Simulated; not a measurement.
# NiO2: convergence and cost

The task, for NiO2: see how the occupation rule and width moves the results, then make a cell with atoms moved and axes strained at random.

Computed with an electronic-structure code (DFT r2SCAN, scalar-relativistic, plane waves, PAW, unless a step's input says otherwise).

1 further run of the same task is left out (set aside as unsound or not needed). Runs told in other sessions of the task aren't counted.

## Step 1: Starting point

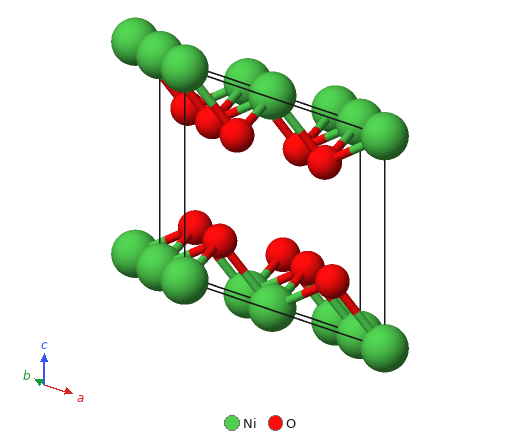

Start, viewed slightly off an axis; nickel green, oxygen red. 1×2×1 cells are drawn. Atoms on the faces are drawn again on the opposite ones. The cell drawn here is the conventional one.

Cell or atoms stand a little off a more symmetric structure (R-3m at a tolerance of 0.3 Å), so results at this geometry aren't those of that ideal crystal.

As a file:

```cif
data_structure
_symmetry_space_group_name_H-M 'P 1'
_symmetry_Int_Tables_number 1
_cell_length_a 2.8146
_cell_length_b 2.8146
_cell_length_c 4.8023
_cell_angle_alpha 106.851
_cell_angle_beta 106.851
_cell_angle_gamma 59.987
_cell_volume 31.04
loop_
_atom_site_label
_atom_site_type_symbol
_atom_site_fract_x
_atom_site_fract_y
_atom_site_fract_z
_atom_site_occupancy
Ni1 Ni 0.00000 0.00000 0.00000 1
O1 O 0.73800 0.73800 0.23100 1
O2 O 0.26200 0.26200 0.76900 1
```

Source of the structure: the Crystallography Open Database. It is taken as it stands there.

## Step 2: The base input

input.yaml

```yaml
crystal:
  lattice:
    - [2.4377, -1.40705, 0.0]
    - [2.4377, 1.40705, 0.0]
    - [-1.60732, 0.0, 4.52531]
  atoms:
    - { symbol: Ni, position: [0.0, 0.0, 0.0] }
    - { symbol: O, position: [0.738, 0.738, 0.231] }
    - { symbol: O, position: [0.262, 0.262, 0.769] }
basis:
  ecutwfc: 500
kpoints:
  mp_grid: { grid: [12, 12, 6] }
hamiltonian:
  xc: r2scan
scf:
  occupations: { method: gaussian, width: 0.02 }
output:
  forces: true
  stress: true
  eigenvalues: true
  populations: true
```

Its results, from an earlier run: -2326.5355 eV/atom at zero smearing, pressure -18.41 GPa, largest force 2.226 eV/Å, gap on the mesh 1.15 eV, in 9 SCF cycles and 10 s.

## Step 3: Occupation rule and width: Gaussian 0.06999999999999999 eV

input.yaml, as its differences from that of step 2:

```diff
@@ -16,3 +16,3 @@
 scf:
-  occupations: { method: gaussian, width: 0.02 }
+  occupations: { method: gaussian, width: 0.07 }
 output:
@@ -21,2 +21 @@
   eigenvalues: true
-  populations: true
```

Command:

```console
$ dft run input.yaml --threads 1 --pin off --max-ram 2560MiB --backend cpu --events-out ev --progress --plain --runs-dir out
```

Log:

```text
Warning: RAYON_NUM_THREADS=1 ignored (pool sized by the plan → 1); use --threads N
Engine: dft, x86_64-unknown-linux-gnu
Pseudopotentials: kind: paw
Pseudopotential: Ni, paw, valence charge 18, recommended cutoff 500 eV (meta_gga), Ni.paw
Pseudopotential: O, paw, valence charge 6, recommended cutoff 500 eV (meta_gga), O.paw
Functional definition: r2SCAN
  parameter k0 = 0.174
  parameter k1 = 0.065
  parameter a1 = 4.9479
  exchange = r2scan_x(k0 = k0, k1 = k1, a1 = a1)
  correlation = r2scan_c
Crystal: 3 atoms, lattice volume = 31.043 Å³
Basis set: ecut = 500 eV, 791 PW (Γ), exchange–correlation on 96×96×144 points (64 copies of the dense FFT grid, shifted against one another)
Bands: 19, of which v1, the nominal top of the filled ones, is band 15 counted from 1 (14 counted from 0)
Symmetry: 4 space group operations
Space group: C2/m (ITA 12), of the structure as read, at distance tolerance 3.1e-5 Å
k-points: 242 of 864
Non-local potential: Ni, projectors of the file, l = 0: 3, l = 1: 2, l = 2: 3, l = 3: 1
Non-local potential: O, projectors of the file, l = 0: 2, l = 1: 2, l = 2: 1
PAW form: soft (Blöchl's): semilocal exchange-correlation on the pseudo side does not see the compensation charge
PAW frozen core: Ni, regenerated for the run's functional (the file was generated under x = pbe(κ = 0.804, μ = 0.2195149727645171), c = pbe(β = 0.06672455060314922))
PAW frozen core: O, regenerated for the run's functional (the file was generated under x = pbe(κ = 0.804, μ = 0.2195149727645171), c = pbe(β = 0.06672455060314922))
PAW one-centre angular grid: Ni, 590 points (default); XC on 160 Gauss nodes
PAW one-centre angular grid: O, 302 points (default); XC on 160 Gauss nodes
Initial density: superposition of atomic densities (neutral atoms: chi_scale 0, normalization atom), corrected by the library's trained network
Initial wavefunctions: pseudopotential atomic-orbital guess
Functional: x = r2scan, c = r2scan; τ floored in thin density (d = 2e-4 eV/Å³)
SCF iter   1: F=—  HF=-6979.525592 eV  |F-HF|=—  |Δ(HF+E_count)|=         —  Δρ=2.68e-2  dr2=1.83e-1  dr2_τ=1.14e-1  ethr=1.77e-3  ⟨swp⟩=5.8  Hψ=19575  notcnv=0
preconditioner: auto → none  [insulator: Δε(μ)=1.157 eV  Ē_g=13.023 eV  σ=0.070 eV  W_gap=1.00  n_scr=8 (ndim 8)  ℏωp=31.3 eV  f_vac=0.140  D(μ)=0.00/eV (n_scr^D=0)  ε∞_Penn≈6.8]
SCF iter   2: F=—  HF=-6979.816534 eV  |F-HF|=—  |Δ(HF+E_count)|=   2.91e-1  Δρ=9.46e-2  dr2=2.14e0  dr2_τ=5.33e-2  ethr=6.10e-4  ⟨swp⟩=3.1  Hψ=10569  notcnv=0  recentre
SCF iter   3: F=—  HF=-6979.606562 eV  |F-HF|=—  |Δ(HF+E_count)|=   2.10e-1  Δρ=1.53e-2  dr2=5.15e-2  dr2_τ=9.83e-4  ethr=6.10e-4  ⟨swp⟩=3.1  Hψ=9149  notcnv=0
SCF iter   4: F=—  HF=-6979.604845 eV  |F-HF|=—  |Δ(HF+E_count)|=   1.72e-3  Δρ=7.73e-3  dr2=4.96e-3  dr2_τ=8.83e-4  ethr=1.72e-4  ⟨swp⟩=2.0  Hψ=6634  notcnv=0
SCF iter   5: F=—  HF=-6979.606596 eV  |F-HF|=—  |Δ(HF+E_count)|=   1.75e-3  Δρ=2.12e-3  dr2=9.86e-4  dr2_τ=5.20e-5  ethr=1.65e-5  ⟨swp⟩=2.9  Hψ=8505  notcnv=0
SCF iter   6: F=—  HF=-6979.606569 eV  |F-HF|=—  |Δ(HF+E_count)|=   2.68e-5  Δρ=7.06e-4  dr2=1.15e-4  dr2_τ=4.28e-6  ethr=3.29e-6  ⟨swp⟩=2.3  Hψ=6820  notcnv=0
SCF iter   7: F=—  HF=-6979.606563 eV  |F-HF|=—  |Δ(HF+E_count)|=   5.67e-6  Δρ=1.50e-4  dr2=3.95e-6  dr2_τ=1.17e-7  ethr=3.85e-7  ⟨swp⟩=1.1  Hψ=4654  notcnv=0
SCF iter   8: F=—  HF=-6979.606566 eV  |F-HF|=—  |Δ(HF+E_count)|=   2.33e-6  Δρ=3.25e-5  dr2=3.03e-7  dr2_τ=2.13e-8  ethr=1.32e-8  ⟨swp⟩=2.2  Hψ=6692  notcnv=0
SCF iter   9: F=-6979.606566 eV  HF=-6979.606566 eV  |F-HF|=1.42e-8  |Δ(HF+E_count)|=   1.66e-8  Δρ=8.26e-6  dr2=2.25e-8  dr2_τ=4.45e-10  ethr=3.33e-10  ⟨swp⟩=5.7  Hψ=20806  notcnv=0
SCF 1 converged in 9 iterations: F = -6979.606566 eV  dr2 = 2.25e-8
SCF converged after 9 iterations
Free energy (F): -6979.606566 eV
Harris-Foulkes:  -6979.606566 eV  (|F-HF|=1.42e-8)
Internal energy: -6979.606566 eV  (E = F + TS)
E sigma→0 (E₀):  -6979.606566 eV
Fermi energy:    7.308689 eV
--- Per-component energies (eV) ---
  E_band       = -534.135373
  E_kinetic    = 619.743761
  E_local      = -5702.892200  (includes V_loc(G=0)·N_el)
  E_nonlocal   = 725.028630
  E_hartree    = 2368.789981
  E_xc         = -222.785739
  E_vxc        = -324.059995  (∫ρ·V_xc dr)
  E_paw        = -1951.561568  (= ΣΔE_a)
  E_vpaw       = -611.448257  (= ΣTr[D̂ρ^β])
  E_aug_tail   = 0.002518  (compensation charges beyond the density's cutoff)
  E_vtau       = 21.915825  (kinetic-family band-sum trace: ∫τ·v_τ [+ j·A + Jᵃ·Aᵃ] dr)
  E_ewald      = -2815.567998
  E_core_change = -0.363950  (= ΣΔE_core)
  E_smearing   = -0.000000  (= −TS)
  E_closure    = -0.000000  (closes the sum)
  Σ components = -6979.606566   (vs F -6979.606566, Δ=0.00e0)
--- Forces (eV/Å), atoms counted from 1 ---
  atom   1  Ni     0.00000000     0.00000000     0.00000000
  atom   2  O      0.24037362     0.00000000    -2.21298221
  atom   3  O     -0.24037362    -0.00000000     2.21298221
  max |Σ_I F_I| component: 0.00e0 eV/Å
--- Stress (GPa, compression-positive) ---
      -17.233764      -0.000000       2.494095
       -0.000000     -15.886521       0.000000
        2.494113       0.000000     -22.118626
  P = ⅓ Tr σ = -18.4130 GPa (-184.130 kbar)
--- Band table (eV; the first three rows and the last of 242) ---
  k-point 0: bands = ["-100.8770", "-59.7915", "-59.7685", "-59.6586", "-13.0217", "-11.0849", "1.0774", "2.1826", "2.2498", "4.6259", "4.6899", "5.9922", "6.1369", "6.2091", "6.5589", "8.9909", "9.1264", "14.9909", "18.7014"]
  k-point 1: bands = ["-100.8770", "-59.7915", "-59.7685", "-59.6586", "-12.9714", "-11.1628", "1.2726", "2.1904", "2.2556", "4.6274", "4.6915", "5.7688", "6.1084", "6.1878", "6.4754", "9.0029", "9.1443", "15.3449", "18.6252"]
  k-point 2: bands = ["-100.8770", "-59.7915", "-59.7685", "-59.6586", "-12.8567", "-11.3312", "1.7354", "2.2061", "2.2674", "4.6307", "4.6951", "5.1835", "6.0519", "6.1449", "6.3959", "9.0266", "9.1795", "16.1809", "18.3065"]
  k-point 241: bands = ["-100.8732", "-59.8116", "-59.8020", "-59.6523", "-11.3830", "-11.2402", "0.9583", "2.5441", "2.6473", "2.8416", "4.8377", "5.0157", "5.0174", "5.1085", "5.7564", "8.4010", "8.9846", "20.1170", "20.5811"]
```

Wall time 8.9 s (1 thread of Intel Xeon 6975P-C (Granite Rapids), shared host); peak memory 0.56 GiB.

Result: -2326.5355 eV/atom at zero smearing, pressure -18.41 GPa, largest force 2.226 eV/Å and a gap of 1.15 eV on the mesh.

## Step 4: Occupation rule and width: Gaussian 0.24000000000000002 eV

input.yaml, as its differences from that of step 3:

```diff
@@ -16,3 +16,3 @@
 scf:
-  occupations: { method: gaussian, width: 0.07 }
+  occupations: { method: gaussian, width: 0.24 }
 output:
```

Command:

```console
$ dft run input.yaml --threads 1 --pin off --max-ram 2560MiB --backend cpu --events-out ev --progress --plain --runs-dir out
```

Log, shortened:

```text
[...]
SCF converged after 9 iterations
Free energy (F): -6979.606566 eV
[...]
E sigma→0 (E₀):  -6979.606561 eV
Entropy (-TS):   -0.000011 eV (-0.004 meV/atom)
Fermi energy:    7.359451 eV
[...]
--- Forces (eV/Å), atoms counted from 1 ---
  atom   1  Ni     0.00000000     0.00000000     0.00000000
  atom   2  O      0.24036658     0.00000000    -2.21295642
  atom   3  O     -0.24036658    -0.00000000     2.21295642
[...]
--- Stress (GPa, compression-positive) ---
      -17.233570      -0.000000       2.494021
       -0.000000     -15.886463       0.000000
        2.494039       0.000000     -22.118581
  P = ⅓ Tr σ = -18.4129 GPa (-184.129 kbar)
--- Band table (eV; the first three rows and the last of 242) ---
  k-point 0: bands = ["-100.8770", "-59.7915", "-59.7685", "-59.6586", "-13.0217", "-11.0849", "1.0773", "2.1826", "2.2498", "4.6259", "4.6899", "5.9922", "6.1369", "6.2091", "6.5588", "8.9909", "9.1263", "14.9909", "18.7014"]
[...]
```

It took 8.6 s on 1 thread of Intel Xeon 6975P-C (Granite Rapids), shared host; peak memory 0.56 GiB.

This run gives -2326.5355 eV/atom at zero smearing, pressure -18.41 GPa, largest force 2.226 eV/Å and a gap of 1.15 eV on the mesh.

## Step 5: Occupation rule and width: Gaussian 0.47000000000000003 eV

input.yaml, as its differences from that of step 4:

```diff
@@ -16,3 +16,3 @@
 scf:
-  occupations: { method: gaussian, width: 0.24 }
+  occupations: { method: gaussian, width: 0.47 }
 output:
```

Command:

```console
$ dft run input.yaml --threads 1 --pin off --max-ram 2560MiB --backend cpu --events-out ev --progress --plain --runs-dir out
```

Log, shortened:

```text
Warning: RAYON_NUM_THREADS=1 ignored (pool sized by the plan → 1); use --threads N
[...]
[... 4 set-up lines as earlier in the session ...]
[...]
Crystal: 3 atoms, lattice volume = 31.043 Å³
Basis set: ecut = 500 eV, 791 PW (Γ), exchange–correlation on 96×96×144 points (64 copies of the dense FFT grid, shifted against one another)
Bands: 19, of which v1, the nominal top of the filled ones, is band 15 counted from 1 (14 counted from 0)
[... 2 set-up lines as earlier in the session ...]
k-points: 242 of 864
[...]
SCF iter   1: F=—  HF=-6979.526780 eV  |F-HF|=—  |Δ(HF+E_count)|=         —  Δρ=2.65e-2  dr2=1.80e-1  dr2_τ=1.14e-1  ethr=1.77e-3  ⟨swp⟩=4.5  Hψ=18484  notcnv=0
[...]
SCF iter   9: F=-6979.607817 eV  HF=-6979.607817 eV  |F-HF|=3.07e-8  |Δ(HF+E_count)|=   1.72e-8  Δρ=1.06e-5  dr2=4.27e-8  dr2_τ=1.00e-9  ethr=3.33e-10  ⟨swp⟩=5.8  Hψ=21819  notcnv=0
[...]
SCF converged after 9 iterations
Free energy (F): -6979.607817 eV
[...]
E sigma→0 (E₀):  -6979.602865 eV
Entropy (-TS):   -0.009904 eV (-3.301 meV/atom)
Fermi energy:    7.392924 eV
[...]
--- Forces (eV/Å), atoms counted from 1 ---
  atom   1  Ni     0.00000000     0.00000000     0.00000000
  atom   2  O      0.23773595     0.00000000    -2.20788119
  atom   3  O     -0.23773595    -0.00000000     2.20788119
[...]
--- Stress (GPa, compression-positive) ---
      -17.133163      -0.000000       2.468556
       -0.000000     -15.831187       0.000000
        2.468578       0.000000     -22.123408
  P = ⅓ Tr σ = -18.3626 GPa (-183.626 kbar)
--- Band table (eV; the first three rows and the last of 242) ---
  k-point 0: bands = ["-100.8745", "-59.7886", "-59.7652", "-59.6572", "-13.0221", "-11.0856", "1.0772", "2.1835", "2.2510", "4.6287", "4.6920", "5.9936", "6.1362", "6.2085", "6.5578", "8.9915", "9.1267", "14.9907", "18.7011"]
[...]
```

Wall time 8.7 s (1 thread of Intel Xeon 6975P-C (Granite Rapids), shared host); peak memory 0.56 GiB.

Result: -2326.5343 eV/atom at zero smearing, pressure -18.36 GPa, largest force 2.221 eV/Å and a gap of 1.15 eV on the mesh.

## Step 6: Occupation rule and width set to Fermi–Dirac 0.24000000000000002 eV

input.yaml, as its differences from that of step 5:

```diff
@@ -16,3 +16,3 @@
 scf:
-  occupations: { method: gaussian, width: 0.47 }
+  occupations: { method: fermi_dirac, width: 0.24 }
 output:
```

Command:

```console
$ dft run input.yaml --threads 1 --pin off --max-ram 2560MiB --backend cpu --events-out ev --progress --plain --runs-dir out
```

Log, shortened:

```text
[...]
SCF converged after 8 iterations
Free energy (F): -6979.624230 eV
[...]
E sigma→0 (E₀):  -6979.579364 eV
Entropy (-TS):   -0.089732 eV (-29.911 meV/atom)
Fermi energy:    7.386953 eV
[...]
--- Forces (eV/Å), atoms counted from 1 ---
  atom   1  Ni     0.00000000     0.00000000     0.00000000
  atom   2  O      0.22742392     0.00000000    -2.17591697
  atom   3  O     -0.22742392    -0.00000000     2.17591697
[...]
--- Stress (GPa, compression-positive) ---
      -16.598940      -0.000000       2.364935
       -0.000000     -15.443254       0.000000
        2.364993       0.000000     -21.929442
  P = ⅓ Tr σ = -17.9905 GPa (-179.905 kbar)
--- Band table (eV; the first three rows and the last of 242) ---
  k-point 0: bands = ["-100.8626", "-59.7763", "-59.7513", "-59.6479", "-13.0229", "-11.0873", "1.0778", "2.1877", "2.2562", "4.6417", "4.7032", "6.0021", "6.1345", "6.2068", "6.5546", "8.9941", "9.1285", "14.9903", "18.7001", "23.4362"]
[...]
```

It took 8.7 s on 1 thread of Intel Xeon 6975P-C (Granite Rapids), shared host; peak memory 0.54 GiB.

Read-out: -2326.5265 eV/atom at zero smearing, pressure -17.99 GPa, largest force 2.188 eV/Å and a gap of 1.15 eV on the mesh.

(Part 1 of 2 ends here.)
